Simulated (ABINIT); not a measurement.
# Quasiparticle gap of CaSe (Fm-3m) in ABINIT, part 3 of 3

How does a plane-wave GW calculation on CaSe (Fm-3m) run from the first input to the gap?

ABINIT 10.8.3; LDA and many-body steps on it, plane waves. Known limits of the many-body steps: not at the basis limit; no spin-orbit coupling; coarse k mesh.

So far. Step 4 (Empty states on the mesh, 4×4×4 mesh, 60 bands): On this mesh the gap is 1.874 eV. Step 5 (Screening, 4×4×4 mesh, 56 bands, screening to 108.8 eV): Local fields lower ε∞ by 14 %. On a Γ-centred mesh this coarse the value itself is usually too large, while a short band sum pulls it down.

The database entry behind the starting cell differs from later determinations by our own check (0.1 to 0.3 % short, probably kX units), so it need not match the best structure at ambient conditions.

### 6. Self-energy, 4×4×4 mesh, 56 bands, screening to 108.8 eV

The self-energy is evaluated for the states that the input lists, and the levels follow from it, in one-shot runs by the linearised quasiparticle equation.

This step: G0W0 on LDA, plane waves, norm-conserving pseudopotentials.

Contents of run.abi:

```
acell 3*1.0 Angstrom
rprim 
  -0.000000000000 2.956000000000 2.956000000000
  2.956000000000 -0.000000000000 2.956000000000
  2.956000000000 2.956000000000 -0.000000000000
ntypat 2
znucl 20 34
natom 2
typat 1 2
xred 
  0.000000000000 0.000000000000 0.000000000000
  0.500000000000 0.500000000000 0.500000000000
pp_dirpath "pseudos"
pseudos "Ca.upf, Se.upf"
ecut 48
ngkpt 4 4 4
nshiftk 1
shiftk 0 0 0
kptopt 1
chksymbreak 0
istwfk *1
occopt 1
irdwfk 1
optdriver 4
nband 56
gwcalctyp 0
ecutsigx 48
symsigma 1
nkptgw 2
kptgw 
  0.0000000000 0.0000000000 0.0000000000
  0.5000000000 0.5000000000 0.0000000000
bdgw 
  15 21
  16 19
ecuteps 4
irdscr 1
ppmodel 1
indata_prefix "in"
outdata_prefix "out"
tmpdata_prefix "tmp"
```

On the command line:

```sh
> OMP_NUM_THREADS=1 mpirun -n 4 abinit run.abi > log
```

Numbers of over 12 decimals in the logs are rounded to 6 here.

Log:

```text
.Version 10.8.3 of ABINIT. v10.8.2 released Aug 2026.

 Symmetries : space group Fm -3 m (#225); Bravais cF (face-center cubic)
[... echo of the input left out ...]
== DATASET  1 ==================================================================
-   mpi_nproc: 4, omp_nthreads: 1 (-1 if OMP is not activated)

--- !DatasetInfo
iteration_state: {dtset: 1, }
dimensions: {natom: 2, nkpt: 8, mband: 56, nsppol: 1, nspinor: 1, nspden: 1, mpw: 5577, }
cutoff_energies: {ecut:  48.0, pawecutdg:  -1.0, }
electrons: {nelect:   3.40000000E+01, charge:   0.00000000E+00, occopt:   1.00000000E+00, tsmear:   1.00000000E-02, }

 SIGMA: Calculation of the GW corrections

 Based on a program developped by R.W. Godby, V. Olevano, G. Onida, and L. Reining.
 Incorporated in ABINIT by V. Olevano, G.-M. Rignanese, and M. Torrent.
.Using double precision arithmetic ; gwpc =  8

[... cell and pseudopotentials left out ...]
--------------------------------------------------------------------------------

 ==== K-mesh for the wavefunctions ====
 Number of points in the irreducible wedge :     8
[... list of points left out ...]
 Together with 48 symmetry operations and time-reversal symmetry
 yields    64 points in the full Brillouin Zone.

 ==== Q-mesh for screening function ====
 Number of points in the irreducible wedge :     8
[... list of points left out ...]
 Together with 48 symmetry operations and time-reversal symmetry
 yields    64 points in the full Brillouin Zone.

 vcoul_init : cutoff-mode = AUXILIARY_FUNCTION
 q-points for optical limit:   1
     1)      0.000010    0.000020    0.000030
 setmesh: FFT mesh size selected  =    50x   50x   50
          total number of points  =       125000

 Number of electrons calculated from density =   34.0000; Expected =   34.0000
 average of density, n =  0.097530
 r_s =    1.3477
 omega_plasma =   30.1249 [eV]

 === KS Band Gaps ===
  >>>> For spin  1
   Minimum direct gap =   2.8166 [eV], located at k-point      :   0.5000  0.5000  0.0000
   Fundamental gap    =   1.8738 [eV], Top of valence bands at :   0.0000  0.0000  0.0000
                                       Bottom of conduction at :   0.5000  0.5000  0.0000
 SIGMA fundamental parameters:
 PLASMON POLE MODEL  1
 number of plane-waves for SigmaX                 5577
 number of plane-waves for SigmaC and W            137
 number of plane-waves for wavefunctions          5577
 number of bands                                    56
 number of independent spin polarizations            1
 number of spinorial components                      1
 number of k-points in IBZ                           8
 number of q-points in IBZ                           8
 number of symmetry operations                      48
 number of k-points in BZ                           64
 number of q-points in BZ                           64
 number of frequencies for dSigma/dE                 9
 frequency step for dSigma/dE [eV]                0.25
 number of omega for Sigma on real axis              0
 max omega for Sigma on real axis  [eV]           0.00
 zcut for avoiding poles [eV]                     0.10

 EPSILON^-1 parameters (SCR file):
 dimension of the eps^-1 matrix on file            137
 dimension of the eps^-1 matrix used               137
 number of plane-waves for wavefunctions          5577
 number of bands                                    56
 number of q-points in IBZ                           8
 number of frequencies                               2
 number of real frequencies                          1
 number of imag frequencies                          1

 matrix elements of self-energy operator (all in [eV])

 Perturbative Calculation

--- !SelfEnergy_ee
iteration_state: {dtset: 1, }
kpoint     : [   0.000,    0.000,    0.000, ]
spin       : 1
KS_gap     :    3.093
QP_gap     :    4.189
Delta_QP_KS:    1.096
data: !SigmaeeData |
     Band     E0 <VxcDFT>   SigX SigC(E0)      Z dSigC/dE  Sig(E)    E-E0       E
       15   4.497 -14.498 -16.679   2.035   0.803  -0.245 -14.615  -0.117   4.380
       16   4.497 -14.498 -16.679   2.035   0.803  -0.245 -14.615  -0.117   4.380
       17   4.497 -14.498 -16.679   2.035   0.803  -0.245 -14.615  -0.117   4.380
       18   7.590 -11.006  -6.321  -3.499   0.825  -0.212 -10.028   0.978   8.569
       19   8.050 -12.301  -6.145  -4.072   0.812  -0.232 -10.610   1.692   9.742
       20   8.050 -12.301  -6.145  -4.072   0.812  -0.232 -10.610   1.692   9.742
       21   8.050 -12.301  -6.145  -4.072   0.812  -0.232 -10.610   1.692   9.742

--- !SelfEnergy_ee
iteration_state: {dtset: 1, }
kpoint     : [   0.500,    0.500,    0.000, ]
spin       : 1
KS_gap     :    2.817
QP_gap     :    4.314
Delta_QP_KS:    1.497
data: !SigmaeeData |
     Band     E0 <VxcDFT>   SigX SigC(E0)      Z dSigC/dE  Sig(E)    E-E0       E
       16   3.554 -13.651 -16.273   2.223   0.799  -0.252 -13.970  -0.319   3.235
       17   3.554 -13.651 -16.273   2.223   0.799  -0.252 -13.970  -0.319   3.235
       18   6.371 -10.383  -5.401  -3.546   0.820  -0.219  -9.205   1.179   7.549
       19   9.344 -10.420  -5.362  -3.832   0.822  -0.216  -9.412   1.008  10.352

== END DATASET(S) ==============================================================
================================================================================

 -outvars: echo values of variables after computation  --------
           etotal      0.0000000000E+00
            nband          56
             nkpt           8
          spgroup         225
 [... the other variables as echoed above ...]

 Calculation completed.
```

It took 4.8 s on 4 MPI ranks of Arm Neoverse V2, shared host; peak memory 1.1 GiB; 19 s of CPU time.

This step gave:

| Item | Value |
| --- | --- |
| G0W0 gap on the points computed | 3.169 eV |
| starting gap on the mesh | 1.874 eV |
| k of the valence top | 0, 0, 0 |
| k of the conduction bottom | 0.5, 0.5, 0 |
| Z at the valence top | 0.803 |
| Z at the conduction bottom | 0.82 |
| least direct G0W0 gap on the computed points | 4.189 eV |

The gap on the mesh goes from 1.87 eV to 3.17 eV, a correction of +1.30 eV.

Limits: finite bands, cutoff and mesh; no spin-orbit coupling; coarse k mesh. v1 is the top filled band, c1 the lowest empty one. Levels before and after the correction, in eV, zero at the valence-band top of each column:

```csv
,conduction bottom,valence top
Kohn-Sham,1.87,0.00
G0W0,3.17,0.00
```

```csv
,level,energy (eV)
Kohn-Sham,Γ v3-v1,0.000
Kohn-Sham,Γ c1,3.093
Kohn-Sham,Γ c2-c4,3.553
Kohn-Sham,(0.5 0.5 0) v2-v1,-0.943
Kohn-Sham,(0.5 0.5 0) c1,1.874
Kohn-Sham,(0.5 0.5 0) c2,4.847
G0W0,Γ v3-v1,0.000
G0W0,Γ c1,4.189
G0W0,Γ c2-c4,5.362
G0W0,(0.5 0.5 0) v2-v1,-1.145
G0W0,(0.5 0.5 0) c1,3.169
G0W0,(0.5 0.5 0) c2,5.972
```

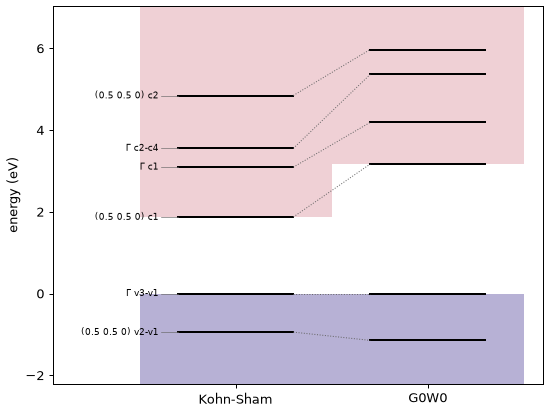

Levels before and after the correction. Shaded: valence and conduction bands.

### 7. Where the time went

Times are wall times on 4 MPI ranks of Arm Neoverse V2, shared host, good to a factor of about two.

```
                          step   time  share  memory (GiB)
                  ground state   17 s   21 %          0.37
bands along the symmetry lines   30 s   36 %          0.37
      empty states on the mesh   17 s   21 %          0.32
                     screening   14 s   17 %           0.9
                   self-energy  4.8 s    6 %           1.1
```

### 8. What came out

| Quantity | Value |
| --- | --- |
| LDA gap | 1.87 eV, indirect |
| G0W0 gap on the mesh | 3.17 eV |
| GW settings | 4×4×4 mesh, 56 bands, screening to 108.8 eV, Godby-Needs plasmon pole |
| known limits | not at the basis limit; no spin-orbit coupling; coarse k mesh |

What this shows: G0W0 moves the gap on the mesh from 1.87 eV to 3.17 eV (+1.30 eV), with Z of 0.80 and 0.82 at the edges. Local fields lower the RPA ε∞ on this mesh from 7.29 to 6.27; a Γ-centred mesh this coarse tends to raise both, most where the direct gap is narrow, while a short band sum lowers them. Only 2 of the mesh's irreducible points were corrected, so a valley elsewhere could overtake. The dearest step here is «bands along the symmetry lines». Bands and cutoff are finite, so the gap is not at the basis limit. The miss can reach some tenths of an eV and take either sign; the mesh is an error of its own. In the G0W0 run levels were corrected at 2 k points alone, so a gap called «on the mesh» is the least over those, and an edge elsewhere would be missed. The 4×4×4 mesh is coarse for this cell, which bears on the long-range parts of exchange and screening. The many-body steps are scalar-relativistic: spin-orbit coupling is not in them.

[Paths, hosts, dates, memory and timing lines, banners, echoed tables and standing remarks are left out of the program output.]

[Logs are printed without paths, hosts, clocks, repeated set-up lines and the standing remarks that a program may print on its own settings, such as how far it seeks lower states.]

[Runs of the session that timed out or met a known fault of the program may be left out.]

[Hosts, paths, dates, database ids (printed as entryN), source tags and the programs' standing remarks are cut or masked in the printed files.]

[G0W0 gaps are taken among the corrected bands and points alone; a level outside them can change the order at an edge.]

[Where the unnamed code stands beside ABINIT at settings called matched, ABINIT's density can come from a denser mesh and the files from another edition; pairs whose starting gaps differed by over 0.03 eV were left out, so agreement reads better than it is.]
